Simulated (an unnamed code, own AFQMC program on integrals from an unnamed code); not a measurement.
**ScNH2 (singlet): AFQMC on the coupled-cluster ladder at distance Sc1–N2 = 2.613 Å, def2-SVP**

How near does AFQMC come to the top of the ladder for ScNH2 (singlet)?

Method: def2-SVP, frozen cores; program: unnamed code, Gaussian basis, and an in-house AFQMC program on its integrals; all values are calculated.

To be run: PBE (unrestricted); r2SCAN (unrestricted); PBE0 (unrestricted); B3LYP (unrestricted); wB97M-V (unrestricted); B2PLYP (unrestricted); CCSD(T) on RHF; CCSDT(Q) on RHF; Phaseless AFQMC, CISD trial on RHF; Phaseless AFQMC, single-determinant trial on RHF; UHF; CCSD(T) on UHF; CCSDT(Q) on UHF; Phaseless AFQMC, CISD trial on UHF; Phaseless AFQMC, single-determinant trial on UHF.

2 further runs of the same task are left out: 2 that didn't finish. Runs told in other sessions of the task aren't counted.

### 1 The system

The geometry derives from a PBE0/def2-TZVP stationary point (not a proven minimum). One bond is set to the value named and the two fragments are kept rigid.

4 atoms, charge 0, spin multiplicity 1.

Atoms are counted from 1 here; the program's logs count them from 0.

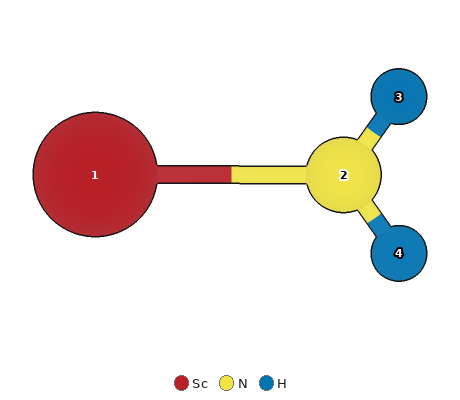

The geometry (scandium red, nitrogen yellow, hydrogen blue); atoms are numbered from 1 in the order of the file.

### 2 PBE (unrestricted)

in.yaml

```yaml
crystal:
  periodic: [false, false, false]
  atoms:
    - {symbol: Sc, position_ang: [0.000000, 0.000000, 0.705886]}
    - {symbol: N, position_ang: [0.000000, 0.000000, -1.907114]}
    - {symbol: H, position_ang: [0.000000, 0.827858, -2.490919]}
    - {symbol: H, position_ang: [0.000000, -0.827858, -2.490919]}
basis:
  gaussian: {orbitals: def2-SVP}
magnetization: {spin_polarized: true, initial_magnetization: 0}
hamiltonian: {xc: {name: PBE}}
output: {orbitals: {seedname: orbitals}}
```

Command:

```sh
$ dft run in.yaml --threads 1 --pin off --events-out ev --progress --plain --max-ram 1382MiB
```

Standard output:

```text
Functional definition: PBE
  name "PBE"
  cite "Perdew, Burke & Ernzerhof, Phys. Rev. Lett. 77, 3865 (1996) doi:10.1103/PhysRevLett.77.3865"
  parent pbe
  parameter kappa = 0.804
  parameter beta = 0.06672455060314922
  exchange = pbe_x(kappa = kappa, mu = beta*pi^2/3)
  correlation = pbe_c(beta = beta)
670 factors; their error is unknown
mean field evaluation 1: about -22192.0612 eV, gradient 5.1e1 eV
mean field evaluation 2: about -22060.8876 eV, gradient 1.0e2 eV
mean field evaluation 4: about -22200.2267 eV, gradient 2.3e1 eV
mean field evaluation 8: about -22207.2365 eV, gradient 5.5e0 eV
mean field evaluation 16: about -22207.4858 eV, gradient 2.9e-2 eV
mean field evaluation 32: about -22207.4958 eV, gradient 7.6e-1 eV
mean field evaluation 64: about -22207.7174 eV, gradient 1.2e-2 eV
mean field evaluation 96: about -22203.9531 eV, gradient 6.5e0 eV
mean field evaluation 128: about -22207.7167 eV, gradient 5.6e-2 eV
mean field evaluation 160: about -22207.7134 eV, gradient 1.7e-1 eV
mean field evaluation 192: about -22206.6736 eV, gradient 5.8e0 eV
mean field evaluation 224: about -22207.7167 eV, gradient 1.7e-2 eV
mean field evaluation 256: about -22207.3174 eV, gradient 1.1e0 eV
mean field evaluation 288: about -22207.7174 eV, gradient 7.4e-6 eV
mean field -22207.71737537 eV, -816.1185606132 hartree, gradient 7.4e-6 eV, S^2 0.721926; 15 other end points of the search recorded, 0 dependent functions left out
reference -22207.71742784 eV, -816.1185625416 hartree; 15, 15 occupied and 40, 40 virtual orbitals, 670 factors
Total energy: -22207.71742784 eV, -816.1185625416 hartree
```

Wall time 27 s (1 thread of Intel Xeon 6975P-C (Granite Rapids), shared host).

From the report: ⟨S²⟩ of the determinant 0.722 (pure singlet: 0.00). The determinant of PBE (⟨S²⟩ 0.72) is far from a pure spin state, so its energy mixes those of several spin states; that is harmless only where they are near-degenerate.

### 3 r2SCAN (unrestricted)

in.yaml, as its differences from that of step 2:

```diff
@@ -10,3 +10,2 @@
 magnetization: {spin_polarized: true, initial_magnetization: 0}
-hamiltonian: {xc: {name: PBE}}
-output: {orbitals: {seedname: orbitals}}
+hamiltonian: {xc: {name: r2SCAN}}
```

Launched as before.

Standard output, cut to the lines that bear on the results:

```text
Functional definition: r2SCAN
  name "r2SCAN"
  cite "Furness, Kaplan, Ning, Perdew & Sun, J. Phys. Chem. Lett. 11, 8208 (2020) doi:10.1021/acs.jpclett.0c02405"
  cite "Furness, Kaplan, Ning, Perdew & Sun, J. Phys. Chem. Lett. 11, 9248 (2020) doi:10.1021/acs.jpclett.0c03077"
  parent r2scan
[...]
670 factors; their error is unknown
[...]
mean field -22213.77603425 eV, -816.3412122204 hartree, gradient 7.6e-6 eV, S^2 0.841862; 15 other end points of the search recorded, 0 dependent functions left out
reference -22213.77606717 eV, -816.3412134304 hartree; 15, 15 occupied and 40, 40 virtual orbitals, 670 factors
Total energy: -22213.77606717 eV, -816.3412134304 hartree
```

Run time: 59 s. Hardware: 1 thread of Intel Xeon 6975P-C (Granite Rapids), shared host.

From the report: ⟨S²⟩ of the determinant 0.842 (pure singlet: 0.00). The determinant of r2SCAN (⟨S²⟩ 0.84) is far from a pure spin state, so its energy mixes those of several spin states; that is harmless only where they are near-degenerate.

### 4 PBE0 (unrestricted)

in.yaml, as its differences from that of step 3:

```diff
@@ -10,2 +10,3 @@
 magnetization: {spin_polarized: true, initial_magnetization: 0}
-hamiltonian: {xc: {name: r2SCAN}}
+hamiltonian: {xc: {name: PBE0}}
+output: {orbitals: {seedname: orbitals}}
```

Same command.

Standard output, cut to the lines that bear on the results:

```text
Functional definition: PBE0
  name "PBE0"
  cite "Adamo & Barone, J. Chem. Phys. 110, 6158 (1999) doi:10.1063/1.478522"
  cite "Perdew, Burke & Ernzerhof, Phys. Rev. Lett. 77, 3865 (1996) doi:10.1103/PhysRevLett.77.3865"
  parent pbe
[...]
598 factors; integrals over basis functions are off by at most 4.8e-4 eV
[...]
mean field -22208.50507794 eV, -816.1475081489 hartree, gradient 1.5e-6 eV, S^2 0.894883; 9 other end points of the search recorded, 0 dependent functions left out
reference -22208.50512459 eV, -816.1475098633 hartree; 15, 15 occupied and 40, 40 virtual orbitals, 598 factors
Total energy: -22208.50512459 eV, -816.1475098633 hartree
```

Wall time 9.5 s (1 thread of Intel Xeon 6975P-C (Granite Rapids), shared host).

From the report: ⟨S²⟩ of the determinant 0.895 (pure singlet: 0.00). The determinant of PBE0 (⟨S²⟩ 0.89) is far from a pure spin state, so its energy mixes those of several spin states; that is harmless only where they are near-degenerate.

### 5 B3LYP (unrestricted)

in.yaml, as its differences from that of step 4:

```diff
@@ -10,3 +10,2 @@
 magnetization: {spin_polarized: true, initial_magnetization: 0}
-hamiltonian: {xc: {name: PBE0}}
-output: {orbitals: {seedname: orbitals}}
+hamiltonian: {xc: {name: B3LYP}}
```

The command is unchanged.

Standard output, cut to the lines that bear on the results:

```text
Functional definition: B3LYP
  name "B3LYP"
  cite "Stephens, Devlin, Chabalowski & Frisch, J. Phys. Chem. 98, 11623 (1994) doi:10.1021/j100096a001"
  cite "Becke, Phys. Rev. A 38, 3098 (1988) doi:10.1103/PhysRevA.38.3098"
  cite "Lee, Yang & Parr, Phys. Rev. B 37, 785 (1988) doi:10.1103/PhysRevB.37.785"
  cite "Vosko, Wilk & Nusair, Can. J. Phys. 58, 1200 (1980) doi:10.1139/p80-159"
[...]
598 factors; integrals over basis functions are off by at most 4.8e-4 eV
[...]
mean field -22216.07825796 eV, -816.4258173812 hartree, gradient 1.8e-6 eV, S^2 0.828719; 11 other end points of the search recorded, 0 dependent functions left out
reference -22216.07848704 eV, -816.4258258000 hartree; 15, 15 occupied and 40, 40 virtual orbitals, 598 factors
Total energy: -22216.07848704 eV, -816.4258258000 hartree
```

Run time: 11 s. Hardware: 1 thread of Intel Xeon 6975P-C (Granite Rapids), shared host.

From the report: ⟨S²⟩ of the determinant 0.829 (pure singlet: 0.00). The determinant of B3LYP (⟨S²⟩ 0.83) is far from a pure spin state, so its energy mixes those of several spin states; that is harmless only where they are near-degenerate.

### 6 wB97M-V (unrestricted)

in.yaml, as its differences from that of step 5:

```diff
@@ -10,2 +10,3 @@
 magnetization: {spin_polarized: true, initial_magnetization: 0}
-hamiltonian: {xc: {name: B3LYP}}
+hamiltonian: {xc: {name: wB97M-V}}
+output: {orbitals: {seedname: orbitals}}
```

The command is unchanged.

Standard output, cut to the lines that bear on the results:

```text
Functional definition: wB97M-V
  name "wB97M-V"
  cite "Mardirossian & Head-Gordon, J. Chem. Phys. 144, 214110 (2016) doi:10.1063/1.4952647"
  cite "Becke, J. Chem. Phys. 107, 8554 (1997) doi:10.1063/1.475007"
  cite "Vydrov & Van Voorhis, J. Chem. Phys. 133, 244103 (2010) doi:10.1063/1.3521275"
  # Of w^i u^j: cxij and so on, Table III.
[...]
  gx(w, u) = 1 - cx + cx01*u + cx10*w
  gss(w, u) = css00 + css04*u^4 + css10*w + css20*w^2 + css43*w^4*u^3
  gos(w, u) = cos00 + cos10*w + (cos20 + cos21*u)*w^2 + (cos60 + cos61*u)*w^6
[...]
      + integral(e_c_pw_mod_opposite_spin*gos(b97_w_opposite, b97_u_opposite)) + vv10(b, c)
598 factors; integrals over basis functions are off by at most 4.8e-4 eV
142 factors; integrals over basis functions are off by at most 3.6e-5 eV
[...]
mean field -22213.51821653 eV, -816.3317375940 hartree, gradient 5.6e-6 eV, S^2 0.661218; 10 other end points of the search recorded, 0 dependent functions left out
reference -22213.51827371 eV, -816.3317396955 hartree; 15, 15 occupied and 40, 40 virtual orbitals, 598 factors
Total energy: -22213.51827371 eV, -816.3317396955 hartree
```

Run time: 57 s. Hardware: 1 thread of Intel Xeon 6975P-C (Granite Rapids), shared host; peak memory 0.32 GiB.

From the report: ⟨S²⟩ of the determinant 0.661 (pure singlet: 0.00). The determinant of wB97M-V (⟨S²⟩ 0.66) is far from a pure spin state, so its energy mixes those of several spin states; that is harmless only where they are near-degenerate.

### 7 B2PLYP (unrestricted)

in.yaml, as its differences from that of step 6:

```diff
@@ -10,3 +10,3 @@
 magnetization: {spin_polarized: true, initial_magnetization: 0}
-hamiltonian: {xc: {name: wB97M-V}}
-output: {orbitals: {seedname: orbitals}}
+hamiltonian: {xc: {name: B2PLYP}}
+correlation: {electrons: outside_noble_gas}
```

Same command.

Standard output, cut to the lines that bear on the results:

```text
Functional definition: B2PLYP
  name "B2PLYP"
  cite "Grimme, J. Chem. Phys. 124, 034108 (2006) doi:10.1063/1.2148954"
  cite "Becke, Phys. Rev. A 38, 3098 (1988) doi:10.1103/PhysRevA.38.3098"
  cite "Lee, Yang & Parr, Phys. Rev. B 37, 785 (1988) doi:10.1103/PhysRevB.37.785"
[...]
598 factors; integrals over basis functions are off by at most 4.8e-4 eV
[...]
mean field -22205.75138558 eV, -816.0463118212 hartree, gradient 2.9e-6 eV, S^2 1.000205; 10 other end points of the search recorded, 0 dependent functions left out
10 core orbitals not correlated: weight in the atoms' cores, before any rotation towards them, 1.000 or more for the frozen orbitals, at most 0.000 for the correlated occupied ones
reference -22205.75153053 eV, -816.0463171481 hartree; 5, 5 occupied and 40, 40 virtual orbitals, 598 factors
second order -6.90102130 eV of doubles, -0.00000000 eV of singles
Total energy: -22207.61480628 eV, -816.1147912690 hartree
```

Run time: 19 s. Hardware: 1 thread of Intel Xeon 6975P-C (Granite Rapids), shared host.

From the report: ⟨S²⟩ of the determinant 1.000 (pure singlet: 0.00). The determinant of B2PLYP (⟨S²⟩ 1.00) is far from a pure spin state, so its energy mixes those of several spin states; that is harmless only where they are near-degenerate.

### 8 CCSD(T) on RHF

in.yaml, as its differences from that of step 7:

```diff
@@ -9,4 +9,3 @@
   gaussian: {orbitals: def2-SVP}
-magnetization: {spin_polarized: true, initial_magnetization: 0}
-hamiltonian: {xc: {name: B2PLYP}}
-correlation: {electrons: outside_noble_gas}
+magnetization: {spin_polarized: false}
+correlation: {method: ccsd_t, electrons: outside_noble_gas, hamiltonian_folder: ham}
```

Same command.

Standard output, cut to the lines that bear on the results:

```text
Functional definition: HF
  name "HF"
  cite "Fock, Z. Phys. 61, 126 (1930) doi:10.1007/BF01340294"
  parent pbe
[...]
598 factors; integrals over basis functions are off by at most 4.8e-4 eV
[...]
mean field -22180.80535901 eV, -815.1295622537 hartree, gradient 2.1e-6 eV, S^2 0.000000; 9 other end points of the search recorded, 0 dependent functions left out; unrestricted orbitals would lower it
[...]
determinant -22180.80535901 eV, -815.1295622537 hartree, with singles and doubles -22187.62491120 eV, -815.3801761743 hartree
determinant -22178.54534869 eV, -815.0465084065 hartree, with singles and doubles -22184.76393069 eV, -815.2750370798 hartree
determinant -22178.53989333 eV, -815.0463079256 hartree, with singles and doubles -22184.73663686 eV, -815.2740340501 hartree
determinant -22178.28388618 eV, -815.0368998365 hartree, with singles and doubles -22184.79919906 eV, -815.2763331683 hartree
determinant -22178.14316753 eV, -815.0317285212 hartree, with singles and doubles -22184.62581774 eV, -815.2699615227 hartree
determinant -22177.75314079 eV, -815.0173953032 hartree, with singles and doubles -22184.36773175 eV, -815.2604770374 hartree
unrestricted determinant -22182.01117379 eV, -815.1738751297 hartree, S^2 1.0027
10 core orbitals not correlated: weight in the atoms' cores, before any rotation towards them, 0.999 or more for the frozen orbitals, at most 0.000 for the correlated occupied ones
reference -22180.80535901 eV, -815.1295622537 hartree; 5, 5 occupied and 40, 40 virtual orbitals, 598 factors
second order -6.07822058 eV of doubles, -0.00000000 eV of singles
cycle   1  -6.82318785 eV  change   -3.6e-3 eV  update   7.7e-3
[...]
cycle  26  -6.84435537 eV  change    2.6e-7 eV  update   8.4e-6
perturbative correction -0.30584462 eV, -0.0112395824 hartree
Total energy: -22187.95555900 eV, -815.3923272567 hartree
```

Run time: 7.5 s. Hardware: 1 thread of Intel Xeon 6975P-C (Granite Rapids), shared host.

From the report: correlation -7.1502 eV; T1 0.090; largest double amplitude 0.25.

This run also writes the integrals to the folder ham.

### 9 CCSDT(Q) on RHF

in.yaml, as its differences from that of step 8:

```diff
@@ -10,2 +10,2 @@
 magnetization: {spin_polarized: false}
-correlation: {method: ccsd_t, electrons: outside_noble_gas, hamiltonian_folder: ham}
+correlation: {method: ccsdt_q, electrons: outside_noble_gas}
```

Launched as before.

Standard output, cut to the lines that bear on the results:

```text
Functional definition: HF
  name "HF"
  cite "Fock, Z. Phys. 61, 126 (1930) doi:10.1007/BF01340294"
  parent pbe
[...]
1061 factors; integrals over basis functions are off by at most 1.3e-7 eV
[...]
mean field -22180.80538005 eV, -815.1295630270 hartree, gradient 2.5e-6 eV, S^2 0.000000; 9 other end points of the search recorded, 0 dependent functions left out; unrestricted orbitals would lower it
[...]
determinant -22180.80538005 eV, -815.1295630270 hartree, with singles and doubles -22187.62497220 eV, -815.3801784161 hartree
determinant -22178.54537379 eV, -815.0465093289 hartree, with singles and doubles -22184.76395914 eV, -815.2750381251 hartree
determinant -22178.53991891 eV, -815.0463088658 hartree, with singles and doubles -22184.73668623 eV, -815.2740358643 hartree
determinant -22178.28391619 eV, -815.0369009391 hartree, with singles and doubles -22184.79923313 eV, -815.2763344206 hartree
determinant -22178.14320362 eV, -815.0317298475 hartree, with singles and doubles -22184.62589174 eV, -815.2699642421 hartree
determinant -22177.75316283 eV, -815.0173961129 hartree, with singles and doubles -22184.36773886 eV, -815.2604772986 hartree
unrestricted determinant -22182.01120803 eV, -815.1738763878 hartree, S^2 1.0027
10 core orbitals not correlated: weight in the atoms' cores, before any rotation towards them, 0.999 or more for the frozen orbitals, at most 0.000 for the correlated occupied ones
reference -22180.80538005 eV, -815.1295630270 hartree; 5, 5 occupied and 40, 40 virtual orbitals, 1061 factors
second order -6.07828626 eV of doubles, -0.00000000 eV of singles
cycle   1  -6.34457845 eV  change   -2.7e-1 eV  update   1.3e-1
[...]
cycle  60  -7.19904523 eV  change   -9.0e-8 eV  update   1.0e-6
perturbative correction -0.14026297 eV, -0.0051545690 hartree
Total energy: -22188.14468825 eV, -815.3992776287 hartree
```

Run time: 23 s. Hardware: 1 thread of Intel Xeon 6975P-C (Granite Rapids), shared host; peak memory 0.29 GiB.

From the report: correlation -7.3393 eV; T1 0.093; largest double amplitude 0.24.

### 10 Phaseless AFQMC, CISD trial on RHF

It reads the integrals that the CCSD(T) run on this determinant wrote.

Command:

```sh
$ afqmc ham --method phaseless --trial cisd --walkers 60 --populations 1 --least-time 40 --time-step 0.005 --steps-per-block 50 --equilibration-blocks 40 --max-blocks 300 --target-error 0.00076 --factor-cut 1e-05 --seed 264 --release-times 0.24,0.6,1.2,2,3,4.2 --release-step 0.04 --release-every 4 --taylor-order 6
```

Standard output:

```text
orbitals 45  electrons 5 5  factors 365 of 598
reference energy -815.12956225 Eh
CCSD correlation -0.25152572 Eh in 36 cycles, weight of the determinant in the CISD state 0.7014
energy of the start -815.381088 Eh
 block  time / (1/Eh)  mean weight  energy / Eh
     1     0.250  1.0030  -815.377666
     2     0.500  1.0018  -815.380238
     3     0.750  0.9986  -815.381678
     4     1.000  1.0025  -815.381835
     5     1.250  0.9996  -815.385204
     6     1.500  0.9971  -815.393150
     7     1.750  1.0001  -815.396233
     8     2.000  0.9976  -815.394559
     9     2.250  1.0008  -815.403041
    10     2.500  0.9994  -815.420946
    17     4.250  0.9982  -815.390892
    25     6.250  1.0008  -815.396028
    33     8.250  1.0012  -815.391004
    41    10.250  1.0008  -815.435842
    49    12.250  0.9987  -815.388688
    57    14.250  1.0007  -815.379221
    65    16.250  1.0005  -815.400076
    73    18.250  0.9995  -815.357395
    81    20.250  0.9990  -815.409468
    89    22.250  0.9992  -815.391565
    97    24.250  1.0004  -815.402801
   105    26.250  0.9989  -815.393537
   113    28.250  0.9987  -815.421024
   121    30.250  0.9968  -815.375891
   129    32.250  0.9964  -815.428470
   137    34.250  1.0037  -815.382088
   145    36.250  1.0009  -815.401736
   153    38.250  0.9967  -815.383134
   161    40.250  1.0014  -815.390947
   169    42.250  1.0014  -815.399633
   177    44.250  0.9989  -815.387247
   185    46.250  0.9984  -815.390802
   193    48.250  0.9998  -815.411522
   201    50.250  0.9975  -815.382197
   209    52.250  1.0004  -815.419859
   217    54.250  1.0011  -815.370847
   225    56.250  1.0023  -815.392816
   233    58.250  1.0018  -815.398479
   241    60.250  0.9978  -815.421953
   249    62.250  0.9993  -815.388609
   257    64.250  1.0012  -815.408607
   265    66.250  1.0010  -815.390785
   273    68.250  0.9981  -815.381078
   281    70.250  0.9992  -815.403022
   289    72.250  0.9998  -815.409640
   297    74.250  1.0044  -815.372202
   305    76.250  1.0004  -815.401986
   313    78.250  1.0021  -815.386204
   321    80.250  1.0009  -815.426625
   329    82.250  0.9950  -815.388919
   337    84.250  1.0010  -815.408000
blocks merged  error / Eh  count
     1  0.001212  300
     2  0.001550  150
     4  0.001844  75
     8  0.001916  37
    16  0.001860  18
    32  0.002192  9
released: time / (1/Eh)  energy / Eh  error  mean overlap
  0.24  -815.397749  0.002264  0.9954
  0.60  -815.394113  0.002920  1.0023
  1.20  -815.396217  0.004472  1.0133
  2.00  -815.410237  0.007005  0.9918
  3.00  -815.447769  0.024044  1.0108
  4.20  -815.388528  0.082507  1.0628
energy -815.396754 +/- 0.001916 Eh
```

Energy -22188.0760 ± 0.0521 eV. Caveats: constraint bias not in the error; error above the target.

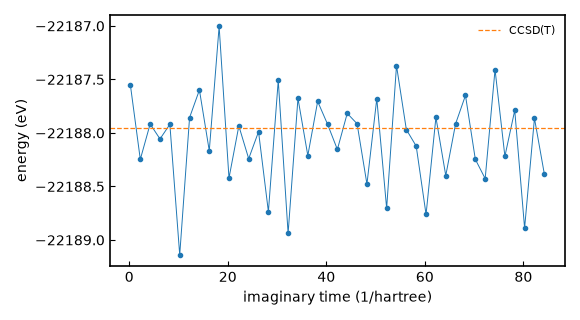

Block energies along the walk.

### 11 Phaseless AFQMC, single-determinant trial on RHF

It reads the integrals that the CCSD(T) run on this determinant wrote.

Command:

```sh
$ afqmc ham --method phaseless --trial hf --walkers 120 --populations 1 --least-time 40 --time-step 0.005 --steps-per-block 20 --equilibration-blocks 160 --max-blocks 600 --target-error 0.00228 --factor-cut 1e-05 --seed 1034 --taylor-order 6
```

Standard output:

```text
orbitals 45  electrons 5 5  factors 365 of 598
reference energy -815.12956225 Eh
CCSD correlation -0.25152572 Eh in 36 cycles, weight of the determinant in the CISD state 0.7014
energy of the start -815.129562 Eh
 block  time / (1/Eh)  mean weight  energy / Eh
     1     0.100  1.0013  -815.181306
     2     0.200  1.0034  -815.233569
     3     0.300  1.0024  -815.264320
     4     0.400  1.0002  -815.295412
     5     0.500  1.0007  -815.316320
     6     0.600  1.0001  -815.325824
     7     0.700  0.9997  -815.318643
     8     0.800  1.0017  -815.328408
     9     0.900  1.0009  -815.321028
    10     1.000  0.9996  -815.337387
    20     2.000  1.0014  -815.336409
    39     3.900  1.0014  -815.391008
    58     5.800  1.0009  -815.385947
    77     7.700  1.0018  -815.445271
    96     9.600  0.9993  -815.413671
   115    11.500  1.0007  -815.448151
   134    13.400  0.9990  -815.385538
   153    15.300  0.9999  -815.401063
   172    17.200  1.0026  -815.444870
   191    19.100  0.9980  -815.464127
   210    21.000  1.0019  -815.397804
   229    22.900  0.9972  -815.411762
   248    24.800  1.0030  -815.479407
   267    26.700  1.0021  -815.428485
   286    28.600  0.9999  -815.494930
   305    30.500  0.9987  -815.340904
   324    32.400  1.0017  -815.431117
   343    34.300  0.9989  -815.357044
   362    36.200  1.0005  -815.402410
   381    38.100  0.9978  -815.423387
   400    40.000  1.0017  -815.476364
   419    41.900  0.9990  -815.422088
   438    43.800  0.9985  -815.404590
   457    45.700  0.9997  -815.544675
   476    47.600  1.0000  -815.414911
   495    49.500  1.0018  -815.421930
   514    51.400  1.0003  -815.429222
   533    53.300  1.0019  -815.410970
   552    55.200  1.0030  -815.407279
   571    57.100  1.0005  -815.424846
   590    59.000  1.0017  -815.417406
   609    60.900  1.0008  -815.426056
   628    62.800  0.9966  -815.347284
   647    64.700  1.0002  -815.362499
   666    66.600  1.0026  -815.473961
   685    68.500  0.9980  -815.390126
   704    70.400  0.9998  -815.396773
   723    72.300  1.0008  -815.351685
   742    74.200  0.9992  -815.451713
blocks merged  error / Eh  count
     1  0.001650  600
     2  0.002185  300
     4  0.002844  150
     8  0.003510  75
    16  0.004060  37
    32  0.004225  18
    64  0.004192  9
energy -815.410676 +/- 0.004225 Eh
```

Energy -22188.4549 ± 0.1150 eV. Caveats: constraint bias not in the error; error above the target.

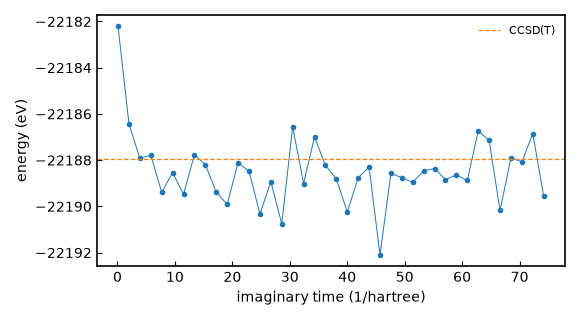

Block energies along the walk.

[end of part 1 of 2]
